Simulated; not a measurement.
# Na2CrO4 (Cmcm): O_i (9-fold void), q = −2

How does the lattice of Na2CrO4 (Cmcm) respond to O_i (9-fold void) at charge −2, and which states lie at the filling edge? The model is a cell of 56 host atoms with 1 O put in.

Method: plane-wave PAW DFT, PBEsol; relaxation and single points of a defect supercell at fixed charge in a uniform background.

**1. Set-up**

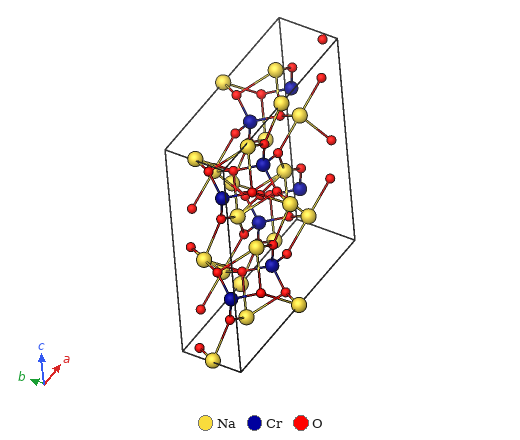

The cell as given, slightly off an axis (sodium yellow, chromium blue, oxygen red). Bonds to atoms that aren't drawn are left out. Some periodic images of atoms are drawn too.

The cell holds 57 atoms: 16 Na, 8 Cr and 33 O. Cell: a = 11.628 Å, b = 9.203 Å, c = 10.917 Å, α = 70.0°, β = 48.1°, γ = 61.9°. It derives from Na2CrO4 (space group Cmcm). Nearest the centre at fractional (0.240, 0.250, 0.250): O57 at 0.00 Å, O49 at 2.22 Å, O42 at 2.22 Å, Cr21 at 2.23 Å, Cr17 at 2.23 Å, O25 at 2.27 Å, O46 at 2.30 Å, O53 at 2.30 Å. The cell carries charge −2.

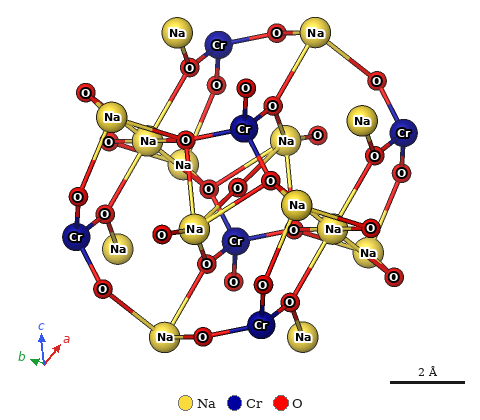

The atoms within 5 Å of the centre.

Screening for the image-charge correction: ε∞ = (2.90, 2.85, 2.90), ε0 = (25.64, 6.29, 5.31), from a response run on this crystal (DFPT, PBEsol) at that run's own cell.

The cell's shortest repeat is 9.2 Å.

**2. Geometry, PBEsol**

Each atom starts 0.05 Å or so off its site in a random direction: a symmetric start keeps its symmetry, and would miss off-centre moves and Jahn–Teller distortions. Forces are taken at one point at (¼, ¼, ¼). The cell holds 2 electrons more than the neutral one, with a uniform background that keeps it neutral on the whole.

qm2.relax/input.yaml reads:

```yaml
crystal:
  lattice:
    - [0.0, 9.21092277, 7.09648259]
    - [5.85930775, 0.0, 7.09648259]
    - [5.85930775, 9.21092277, 0.0]
  atoms:
    - { symbol: Na, position: [0.03296053, 0.21703947, 0.28296053] }
    - { symbol: Na, position: [0.03296053, 0.21703947, 0.78296053] }
    - { symbol: Na, position: [0.53296053, 0.71703947, 0.28296053] }
    - { symbol: Na, position: [0.53296053, 0.71703947, 0.78296053] }
    - { symbol: Na, position: [0.46703947, 0.28296053, 0.21703947] }
    - { symbol: Na, position: [0.46703947, 0.28296053, 0.71703947] }
    - { symbol: Na, position: [0.96703947, 0.78296053, 0.21703947] }
    - { symbol: Na, position: [0.96703947, 0.78296053, 0.71703947] }
    - { symbol: Na, position: [0.25, 0.75, 0.25] }
    - { symbol: Na, position: [0.25, 0.75, 0.75] }
    - { symbol: Na, position: [0.75, 0.25, 0.25] }
    - { symbol: Na, position: [0.75, 0.25, 0.75] }
    - { symbol: Na, position: [0.0, 0.5, 0.0] }
    - { symbol: Na, position: [0.0, 0.5, 0.5] }
    - { symbol: Na, position: [0.5, 0.0, 0.0] }
    - { symbol: Na, position: [0.5, 0.0, 0.5] }
    - { symbol: Cr, position: [0.1981344, 0.0518656, 0.4481344] }
    - { symbol: Cr, position: [0.1981344, 0.0518656, 0.9481344] }
    - { symbol: Cr, position: [0.6981344, 0.5518656, 0.4481344] }
    - { symbol: Cr, position: [0.6981344, 0.5518656, 0.9481344] }
    - { symbol: Cr, position: [0.3018656, 0.4481344, 0.0518656] }
    - { symbol: Cr, position: [0.3018656, 0.4481344, 0.5518656] }
    - { symbol: Cr, position: [0.8018656, 0.9481344, 0.0518656] }
    - { symbol: Cr, position: [0.8018656, 0.9481344, 0.5518656] }
    - { symbol: O, position: [0.15665528, 0.40616721, 0.09383279] }
    - { symbol: O, position: [0.15665528, 0.40616721, 0.59383279] }
    - { symbol: O, position: [0.65665528, 0.90616721, 0.09383279] }
    - { symbol: O, position: [0.65665528, 0.90616721, 0.59383279] }
    - { symbol: O, position: [0.15616721, 0.90665528, 0.09334472] }
    - { symbol: O, position: [0.15616721, 0.90665528, 0.59334472] }
    - { symbol: O, position: [0.65616721, 0.40665528, 0.09334472] }
    - { symbol: O, position: [0.65616721, 0.40665528, 0.59334472] }
    - { symbol: O, position: [0.34334472, 0.09383279, 0.40616721] }
    - { symbol: O, position: [0.34334472, 0.09383279, 0.90616721] }
    - { symbol: O, position: [0.84334472, 0.59383279, 0.40616721] }
    - { symbol: O, position: [0.84334472, 0.59383279, 0.90616721] }
    - { symbol: O, position: [0.34383279, 0.59334472, 0.40665528] }
    - { symbol: O, position: [0.34383279, 0.59334472, 0.90665528] }
    - { symbol: O, position: [0.84383279, 0.09334472, 0.40665528] }
    - { symbol: O, position: [0.84383279, 0.09334472, 0.90665528] }
    - { symbol: O, position: [0.03112343, 0.21887657, 0.01041483] }
    - { symbol: O, position: [0.03112343, 0.21887657, 0.51041483] }
    - { symbol: O, position: [0.53112343, 0.71887657, 0.01041483] }
    - { symbol: O, position: [0.53112343, 0.71887657, 0.51041483] }
    - { symbol: O, position: [0.46887657, 0.28112343, 0.48958517] }
    - { symbol: O, position: [0.46887657, 0.28112343, 0.98958517] }
    - { symbol: O, position: [0.96887657, 0.78112343, 0.48958517] }
    - { symbol: O, position: [0.96887657, 0.78112343, 0.98958517] }
    - { symbol: O, position: [0.26041483, 0.98958517, 0.28112343] }
    - { symbol: O, position: [0.26041483, 0.98958517, 0.78112343] }
    - { symbol: O, position: [0.76041483, 0.48958517, 0.28112343] }
    - { symbol: O, position: [0.76041483, 0.48958517, 0.78112343] }
    - { symbol: O, position: [0.23958517, 0.51041483, 0.21887657] }
    - { symbol: O, position: [0.23958517, 0.51041483, 0.71887657] }
    - { symbol: O, position: [0.73958517, 0.01041483, 0.21887657] }
    - { symbol: O, position: [0.73958517, 0.01041483, 0.71887657] }
    - { symbol: O, position: [0.240385, 0.250146, 0.249854] }
  host:
    repeats: [1, 1, 1]
    atoms:
      - { symbol: Na, position: [0.03296053, 0.21703947, 0.28296053] }
      - { symbol: Na, position: [0.03296053, 0.21703947, 0.78296053] }
      # ... 54 more atoms of the perfect host
total_charge: -2
basis:
  ecutwfc: 420
  xc_grid: 2
hamiltonian:
  xc: pbesol
kpoints:
  mp_grid: { grid: [1, 1, 1], shift: [0.25, 0.25, 0.25] }
scf:
  occupations: { method: fixed }
  max_iter: 80
output:
  forces: true
  charged_corrections:
    epsilon: [2.9, 2.85, 2.9]
    static_epsilon: [25.64, 6.29, 5.31]
    defect_position: [0.240385, 0.250146, 0.249854]
relax:
  f_tol: 0.02
  max_steps: 80
  random_displacement: { amplitude: 0.05, seed: 7402 }
checkpoint:
  write: "../qm2.relax.run"
  compress: false
  write_wavefunctions: true
  write_every: 100000
```

Launch:

```bash
$ dft run input.yaml --threads 4 --pin off --max-ram 7536MiB --backend cpu --events-out ev --progress --plain --runs-dir out
```

Numbers of over 12 decimals in the logs are rounded to 6 here.

The log of the run:

```text
[... repeated set-up lines and file paths are left out, and long positions are rounded to six places ...]
Engine: dft, aarch64-unknown-linux-gnu
Pseudopotentials: kind: paw
Pseudopotential: Na, paw, valence charge 9, recommended cutoff 420 eV (normal), Na.paw
Pseudopotential: Cr, paw, valence charge 14, recommended cutoff 420 eV (normal), Cr.paw
Pseudopotential: O, paw, valence charge 6, recommended cutoff 420 eV (normal), O.paw
Functional definition: PBEsol
  exchange = pbesol_x
  correlation = pbesol_c
Crystal: 57 atoms, lattice volume = 765.989 Å³
Basis set: ecut = 420 eV, 15027 PW (Γ), exchange–correlation on 160×128×150 points (8 copies of the dense FFT grid, shifted against one another)
Bands: 285, of which v1, the nominal top of the filled ones, is band 228 counted from 1 (227 counted from 0)
Symmetry: 1 space group operations
k-points: 1
Non-local potential: Na, projectors of the file, l = 0: 3, l = 1: 2, l = 2: 1
Non-local potential: Cr, projectors of the file, l = 0: 3, l = 1: 2, l = 2: 3, l = 3: 1
Non-local potential: O, projectors of the file, l = 0: 2, l = 1: 2, l = 2: 1
PAW form: soft (Blöchl's): semilocal exchange-correlation on the pseudo side does not see the compensation charge
PAW frozen core: Na, regenerated for the run's functional, and the local potential with it (the file was generated under x = pbe(κ = 0.804, μ = 0.219515), c = pbe(β = 0.066725))
PAW frozen core: Cr, regenerated for the run's functional, and the local potential with it (the file was generated under x = pbe(κ = 0.804, μ = 0.219515), c = pbe(β = 0.066725))
PAW frozen core: O, regenerated for the run's functional, and the local potential with it (the file was generated under x = pbe(κ = 0.804, μ = 0.219515), c = pbe(β = 0.066725))
PAW one-centre angular grid: Na, 110 points (default); XC on 64 Gauss nodes
PAW one-centre angular grid: Cr, 590 points (default); XC on 64 Gauss nodes
PAW one-centre angular grid: O, 110 points (default); XC on 64 Gauss nodes
Initial density: superposition of atomic densities (neutral atoms scaled as one to the charged cell's electrons: chi_scale 0, normalization atom), corrected by the library's trained network
Initial wavefunctions: pseudopotential atomic-orbital guess
Functional: x = pbesol(κ = 0.804, μ = 0.123457), c = pbesol(β = 0.046)
SCF iter   1: F=—  HF=-68927.346937 eV  |F-HF|=—  |Δ(HF+E_count)|=         —  Δρ=3.39e-2  dr2=1.31e1  ethr=1.77e-3  ⟨swp⟩=4.0  Hψ=807  notcnv=0  defer=44
preconditioner: auto → Resta (q_TF=auto, 2.502 Å⁻¹)  ε∞=3.8  [insulator: Δε(μ)=1.513 eV  Ē_g=15.093 eV  n_scr=222 (ndim 8)  ℏωp=25.5 eV  f_vac=0.151  ε∞_Penn≈3.8]
SCF iter   2: F=—  HF=-68935.204713 eV  |F-HF|=—  |Δ(HF+E_count)|=    7.86e0  Δρ=1.23e-1  dr2=2.21e2  ethr=1.77e-3  ⟨swp⟩=2.0  Hψ=515  notcnv=0  defer=50  recentre
SCF iter   3: F=—  HF=-68926.613880 eV  |F-HF|=—  |Δ(HF+E_count)|=    8.59e0  Δρ=2.73e-2  dr2=9.97e0  ethr=1.77e-3  ⟨swp⟩=3.0  Hψ=502  notcnv=0  defer=47
SCF iter   4: F=—  HF=-68925.719888 eV  |F-HF|=—  |Δ(HF+E_count)|=   8.94e-1  Δρ=1.80e-2  dr2=5.45e0  ethr=1.77e-3  ⟨swp⟩=2.0  Hψ=316  notcnv=0  defer=44
SCF iter   5: F=—  HF=-68925.129258 eV  |F-HF|=—  |Δ(HF+E_count)|=   5.91e-1  Δρ=2.98e-2  dr2=9.51e0  ethr=1.19e-3  ⟨swp⟩=2.0  Hψ=247  notcnv=0  defer=54
SCF iter   6: F=—  HF=-68925.084945 eV  |F-HF|=—  |Δ(HF+E_count)|=   4.43e-2  Δρ=8.94e-3  dr2=1.09e0  ethr=1.19e-3  ⟨swp⟩=2.0  Hψ=307  notcnv=0  defer=54
SCF iter   7: F=—  HF=-68925.069064 eV  |F-HF|=—  |Δ(HF+E_count)|=   1.59e-2  Δρ=1.03e-2  dr2=1.63e0  ethr=2.39e-4  ⟨swp⟩=2.0  Hψ=329  notcnv=0  defer=54
SCF iter   8: F=—  HF=-68925.037847 eV  |F-HF|=—  |Δ(HF+E_count)|=   3.12e-2  Δρ=8.50e-3  dr2=1.00e0  ethr=2.39e-4  ⟨swp⟩=2.0  Hψ=244  notcnv=0  defer=54
SCF iter   9: F=—  HF=-68925.010828 eV  |F-HF|=—  |Δ(HF+E_count)|=   2.70e-2  Δρ=6.74e-3  dr2=4.91e-1  ethr=2.19e-4  ⟨swp⟩=1.0  Hψ=240  notcnv=0  defer=48
SCF iter  10: F=—  HF=-68924.999224 eV  |F-HF|=—  |Δ(HF+E_count)|=   1.16e-2  Δρ=5.51e-3  dr2=4.02e-1  ethr=1.08e-4  ⟨swp⟩=2.0  Hψ=306  notcnv=0  defer=53
SCF iter  11: F=—  HF=-68924.984991 eV  |F-HF|=—  |Δ(HF+E_count)|=   1.42e-2  Δρ=2.16e-3  dr2=4.33e-2  ethr=8.82e-5  ⟨swp⟩=2.0  Hψ=241  notcnv=0  defer=54
SCF iter  12: F=—  HF=-68924.983669 eV  |F-HF|=—  |Δ(HF+E_count)|=   1.32e-3  Δρ=2.07e-3  dr2=4.89e-2  ethr=9.49e-6  ⟨swp⟩=2.0  Hψ=339  notcnv=0  defer=55
SCF iter  13: F=—  HF=-68924.983895 eV  |F-HF|=—  |Δ(HF+E_count)|=   2.26e-4  Δρ=3.39e-3  dr2=1.46e-1  ethr=9.49e-6  ⟨swp⟩=2.0  Hψ=338  notcnv=0  defer=54  recentre
SCF iter  14: F=—  HF=-68924.982526 eV  |F-HF|=—  |Δ(HF+E_count)|=   1.37e-3  Δρ=2.41e-3  dr2=7.32e-2  ethr=9.49e-6  ⟨swp⟩=2.0  Hψ=242  notcnv=0  defer=53
SCF iter  15: F=—  HF=-68924.982261 eV  |F-HF|=—  |Δ(HF+E_count)|=   2.65e-4  Δρ=1.66e-3  dr2=3.55e-2  ethr=9.49e-6  ⟨swp⟩=1.0  Hψ=240  notcnv=0  defer=45
SCF iter  16: F=—  HF=-68924.982168 eV  |F-HF|=—  |Δ(HF+E_count)|=   9.32e-5  Δρ=1.85e-3  dr2=3.80e-2  ethr=7.79e-6  ⟨swp⟩=1.0  Hψ=240  notcnv=0  defer=45
SCF iter  17: F=—  HF=-68924.981946 eV  |F-HF|=—  |Δ(HF+E_count)|=   2.22e-4  Δρ=2.98e-4  dr2=6.17e-4  ethr=7.79e-6  ⟨swp⟩=1.0  Hψ=240  notcnv=0  defer=45
SCF iter  18: F=—  HF=-68924.982274 eV  |F-HF|=—  |Δ(HF+E_count)|=   3.29e-4  Δρ=5.99e-4  dr2=4.08e-3  ethr=1.35e-7  ⟨swp⟩=1.0  Hψ=285  notcnv=0  defer=45
SCF iter  19: F=—  HF=-68924.982258 eV  |F-HF|=—  |Δ(HF+E_count)|=   1.62e-5  Δρ=2.27e-4  dr2=5.49e-4  ethr=1.35e-7  ⟨swp⟩=1.0  Hψ=240  notcnv=0  defer=45
SCF iter  20: F=—  HF=-68924.982265 eV  |F-HF|=—  |Δ(HF+E_count)|=   7.14e-6  Δρ=1.04e-4  dr2=1.25e-4  ethr=1.20e-7  ⟨swp⟩=1.0  Hψ=240  notcnv=0  defer=45
SCF iter  21: F=—  HF=-68924.982271 eV  |F-HF|=—  |Δ(HF+E_count)|=   5.58e-6  Δρ=1.06e-4  dr2=1.23e-4  ethr=2.75e-8  ⟨swp⟩=2.0  Hψ=242  notcnv=0  defer=45
SCF iter  22: F=—  HF=-68924.982274 eV  |F-HF|=—  |Δ(HF+E_count)|=   3.34e-6  Δρ=1.39e-4  dr2=2.08e-4  ethr=2.69e-8  ⟨swp⟩=2.0  Hψ=263  notcnv=0  defer=45
SCF iter  23: F=—  HF=-68924.982275 eV  |F-HF|=—  |Δ(HF+E_count)|=   3.77e-7  Δρ=1.13e-4  dr2=1.45e-4  ethr=2.69e-8  ⟨swp⟩=1.0  Hψ=240  notcnv=0  defer=45
SCF iter  24: F=—  HF=-68924.982276 eV  |F-HF|=—  |Δ(HF+E_count)|=   1.63e-6  Δρ=5.23e-5  dr2=3.12e-5  ethr=2.69e-8  ⟨swp⟩=1.0  Hψ=240  notcnv=0  defer=45
SCF iter  25: F=-68924.982277 eV  HF=-68924.982277 eV  |F-HF|=1.08e-8  |Δ(HF+E_count)|=   9.47e-7  Δρ=1.22e-5  dr2=1.05e-6  ethr=2.19e-9  ⟨swp⟩=2.0  Hψ=702  notcnv=0
SCF 1 converged in 25 iterations: F = -68924.982277 eV  dr2 = 1.05e-6
  greatest PAW one-centre occupation: 1.000 electrons in one spin orbital (limit 2), on the Cr atom at site 22 (counted from 0), in its partial waves of l = 0
[...]
relax step   4: F+E_penalty+E_count = -68928.38609076 eV  Δ(F+E_penalty+E_count) = -1.320e-1 eV  max|allowed force component| = 2.101e-1 eV/Å  Δτ_max = 0.1734 Å  (14 SCF iters, dr2 threshold 1.27e-5 eV, accepted)
relax step   5: F+E_penalty+E_count = -68928.40001988 eV  Δ(F+E_penalty+E_count) = -1.393e-2 eV  max|allowed force component| = 3.512e-1 eV/Å  Δτ_max = 0.1032 Å  (12 SCF iters, dr2 threshold 2.76e-6 eV, accepted)
relax step   6: F+E_penalty+E_count = -68928.44253269 eV  Δ(F+E_penalty+E_count) = -4.251e-2 eV  max|allowed force component| = 3.885e-1 eV/Å  Δτ_max = 0.0521 Å  (9 SCF iters, dr2 threshold 2.67e-5 eV, accepted)
relax step   7: F+E_penalty+E_count = -68928.46759977 eV  Δ(F+E_penalty+E_count) = -2.507e-2 eV  max|allowed force component| = 8.008e-1 eV/Å  Δτ_max = 0.1965 Å  (11 SCF iters, dr2 threshold 1.00e-4 eV, accepted)
relax step   8: F+E_penalty+E_count = -68928.62434576 eV  Δ(F+E_penalty+E_count) = -1.567e-1 eV  max|allowed force component| = 6.430e-1 eV/Å  Δτ_max = 0.1083 Å  (9 SCF iters, dr2 threshold 1.00e-4 eV, accepted)
relax step   9: F+E_penalty+E_count = -68928.68975783 eV  Δ(F+E_penalty+E_count) = -6.541e-2 eV  max|allowed force component| = 2.727e-1 eV/Å  Δτ_max = 0.2000 Å  (10 SCF iters, dr2 threshold 1.00e-4 eV, accepted)
relax step  10: F+E_penalty+E_count = -68928.66998305 eV  Δ(F+E_penalty+E_count) = +1.977e-2 eV  max|allowed force component| = 2.976e-1 eV/Å  Δτ_max = 0.2000 Å  (11 SCF iters, dr2 threshold 1.34e-5 eV, rejected (line search))
relax step  11: F+E_penalty+E_count = -68928.72422624 eV  Δ(F+E_penalty+E_count) = -3.447e-2 eV  max|allowed force component| = 8.479e-2 eV/Å  Δτ_max = 0.1000 Å  (15 SCF iters, accepted)
relax step  12: F+E_penalty+E_count = -68928.72947046 eV  Δ(F+E_penalty+E_count) = -5.244e-3 eV  max|allowed force component| = 8.904e-2 eV/Å  Δτ_max = 0.0775 Å  (11 SCF iters, dr2 threshold 6.95e-7 eV, accepted)
relax step  13: F+E_penalty+E_count = -68928.73095494 eV  Δ(F+E_penalty+E_count) = -1.484e-3 eV  max|allowed force component| = 3.248e-2 eV/Å  Δτ_max = 0.0225 Å  (11 SCF iters, dr2 threshold 7.67e-7 eV, accepted)
SCF iter   1: F=—  HF=-68928.731131 eV  |F-HF|=—  |Δ(HF+E_count)|=         —  Δρ=5.25e-4  dr2=1.42e-3  ethr=3.19e-6  ⟨swp⟩=4.0  Hψ=567  notcnv=0  defer=55
SCF iter   2: F=—  HF=-68928.730910 eV  |F-HF|=—  |Δ(HF+E_count)|=   2.21e-4  Δρ=3.64e-4  dr2=7.21e-4  ethr=3.12e-7  ⟨swp⟩=2.0  Hψ=406  notcnv=0  defer=51
SCF iter   3: F=—  HF=-68928.730903 eV  |F-HF|=—  |Δ(HF+E_count)|=   7.67e-6  Δρ=3.84e-4  dr2=1.30e-3  ethr=1.58e-7  ⟨swp⟩=2.0  Hψ=460  notcnv=0  defer=46
SCF iter   4: F=—  HF=-68928.730836 eV  |F-HF|=—  |Δ(HF+E_count)|=   6.65e-5  Δρ=1.82e-4  dr2=2.95e-4  ethr=1.58e-7  ⟨swp⟩=2.0  Hψ=460  notcnv=0  defer=46
SCF iter   5: F=—  HF=-68928.730800 eV  |F-HF|=—  |Δ(HF+E_count)|=   3.58e-5  Δρ=3.27e-5  dr2=7.72e-6  ethr=6.46e-8  ⟨swp⟩=2.0  Hψ=422  notcnv=0  defer=46
SCF iter   6: F=—  HF=-68928.731118 eV  |F-HF|=—  |Δ(HF+E_count)|=   3.18e-4  Δρ=2.92e-5  dr2=6.99e-6  ethr=1.69e-9  ⟨swp⟩=2.0  Hψ=451  notcnv=0  defer=46
SCF iter   7: F=—  HF=-68928.731118 eV  |F-HF|=—  |Δ(HF+E_count)|=   2.47e-7  Δρ=1.35e-5  dr2=1.46e-6  ethr=1.53e-9  ⟨swp⟩=2.0  Hψ=339  notcnv=0  defer=46
SCF iter   8: F=—  HF=-68928.731118 eV  |F-HF|=—  |Δ(HF+E_count)|=   2.03e-8  Δρ=5.66e-6  dr2=1.89e-7  ethr=3.19e-10  ⟨swp⟩=2.0  Hψ=338  notcnv=0  defer=46
SCF iter   9: F=-68928.731118 eV  HF=-68928.731118 eV  |F-HF|=1.54e-8  |Δ(HF+E_count)|=   1.15e-7  Δρ=2.94e-6  dr2=6.90e-8  ethr=2.19e-11  ⟨swp⟩=3.0  Hψ=736  notcnv=0
SCF 14 converged in 9 iterations: F = -68928.731118 eV  dr2 = 6.90e-8
relax step  14: F+E_penalty+E_count = -68928.73111814 eV  Δ(F+E_penalty+E_count) = -1.632e-4 eV  max|allowed force component| = 5.512e-3 eV/Å  Δτ_max = 0.0063 Å  (9 SCF iters, accepted)
NSCF: frozen V_eff on 1 k-points
the band table was solved once a step of the walk had ended and its energy, with any forces and stress, was formed, with the checks that follow a solve (1085 applications of the Hamiltonian). They found nothing against the state; [...]
SCF converged after 9 iterations
Free energy (F): -68928.731118 eV
Harris-Foulkes:  -68928.731118 eV  (|F-HF|=1.54e-8)
Internal energy: -68928.731118 eV  (E = F + TS)
E sigma→0 (E₀):  -68928.731118 eV
Fermi energy:    4.983760 eV
--- Per-component energies (eV) ---
  E_band       = -6796.369556
  E_kinetic    = 10422.550453
  E_local      = -51018.718890  (includes V_loc(G=0)·N_el)
  E_nonlocal   = 4071.759562
  E_hartree    = 19348.417220
  E_xc         = -4131.772405
  E_vxc        = -5303.821287  (∫ρ·V_xc dr)
  E_paw        = -18388.589153  (= ΣΔE_a)
  E_vpaw       = -3665.054454  (= ΣTr[D̂ρ^β])
  E_aug_tail   = 0.082963  (compensation charges beyond the density's cutoff)
  E_ewald      = -29235.780465
  E_core_change = 3.319597  (= ΣΔE_core)
  E_smearing   = -0.000000  (= −TS)
  E_closure    = -0.000000  (closes the sum)
  E_deformation_potential = -25.066326  (in the stress; not in F)
  Σ components = -68928.731118   (vs F -68928.731118, Δ=0.00e0)
--- Forces (eV/Å), atoms counted from 1 ---
  atom   1  Na     0.00022368     0.00015975    -0.00009247
  atom   2  Na     0.00031767     0.00089432     0.00059445
  [... 14 atoms left out ...]
  atom  17  Cr     0.00551089    -0.00281928    -0.00432291
  [... 3 atoms left out ...]
  atom  21  Cr    -0.00528157     0.00013621    -0.00070511
  [... 3 atoms left out ...]
  atom  25  O      0.00166008    -0.00261922    -0.00184000
  [... 7 atoms left out ...]
  atom  33  O      0.00115331    -0.00048711     0.00067508
  [... 8 atoms left out ...]
  atom  42  O     -0.00352539     0.00202892    -0.00038064
  [... 3 atoms left out ...]
  atom  46  O     -0.00352591     0.00225484    -0.00048787
  [... 2 atoms left out ...]
  atom  49  O     -0.00174763    -0.00133507     0.00021279
  [... 3 atoms left out ...]
  atom  53  O      0.00049557    -0.00033338    -0.00044739
  [... 3 atoms left out ...]
  atom  57  O      0.00279561     0.00467734     0.00112821
  max |Σ_I F_I| component: 7.02e-5 eV/Å
--- Charged-cell corrections in eV (Makov–Payne, q = -2.000 e, ε = [25.640, 6.290, 5.310]) ---
  F (periodic)     = -68928.731118  (uncorrected; the corrections below are reported, never added to it)
  E_corr1          = +0.887077  (monopole, q²α_M/2ε̄L, of the cell on which ε is isotropic)
  F Makov-Payne    = -68927.844041  (F + E_corr1; no measured alignment; for a localised charge, not one spread in a band: unchecked)
  no potential alignment in this run, which stands beside a crystal: run the host's input off dft write-host-input, and read the two finished runs by dft place-levels (neither reads a slab, a wire or a sheet, whose cell leaves a vacuum)
--- Band table (eV) ---
  k-point 0: bands = ["-68.8387", "-68.6517", "-68.6240", "-68.6160", [... 277 left out ...] "12.5537", "12.7035", "12.8983", "13.0053"]
--- Relaxed structure (14 steps of the walk, 13 accepted, 0 SCFs on fresh bases) ---
  F+E_penalty+E_count = -68928.73111814 eV   max|allowed force component| = 5.512e-3 eV/Å
  atoms:
    - { symbol: Na, position: [0.049226, 0.222889, 0.292087] }
    - { symbol: Na, position: [0.035932, 0.217301, 0.767497] }
    [... 14 atoms left out ...]
    - { symbol: Cr, position: [0.201804, 0.034989, 0.463679] }
    [... 3 atoms left out ...]
    - { symbol: Cr, position: [0.279752, 0.431582, 0.079237] }
    [... 3 atoms left out ...]
    - { symbol: O, position: [0.142724, 0.414161, 0.078689] }
    [... 7 atoms left out ...]
    - { symbol: O, position: [0.348939, 0.064759, 0.430242] }
    [... 8 atoms left out ...]
    - { symbol: O, position: [0.025476, 0.192278, 0.550031] }
    [... 3 atoms left out ...]
    - { symbol: O, position: [0.480798, 0.287677, 0.963753] }
    [... 2 atoms left out ...]
    - { symbol: O, position: [0.262369, 0.971290, 0.297632] }
    [... 3 atoms left out ...]
    - { symbol: O, position: [0.210472, 0.581816, 0.195795] }
    [... 3 atoms left out ...]
    - { symbol: O, position: [0.240313, 0.293522, 0.251854] }
```

The job ended after 2.8 min (4 threads of Arm Neoverse V2, shared host; peak memory 1.7 GiB).

[end of part 1 of 2]

[Logs are printed without paths, hosts, clocks, repeated set-up lines and the standing remarks that a program may print on its own settings, such as how far it seeks lower states.]

[Hosts, paths, dates, database ids (printed as entryN), source tags and the programs' standing remarks are cut or masked in the printed files.]

[A defect's name tells the site on which it was built; relaxed atoms can leave that site.]

[For some hosts the program warned that the k-mesh of the response run may be too coarse for force constants and the static dielectric constant; such warnings are not shown here.]
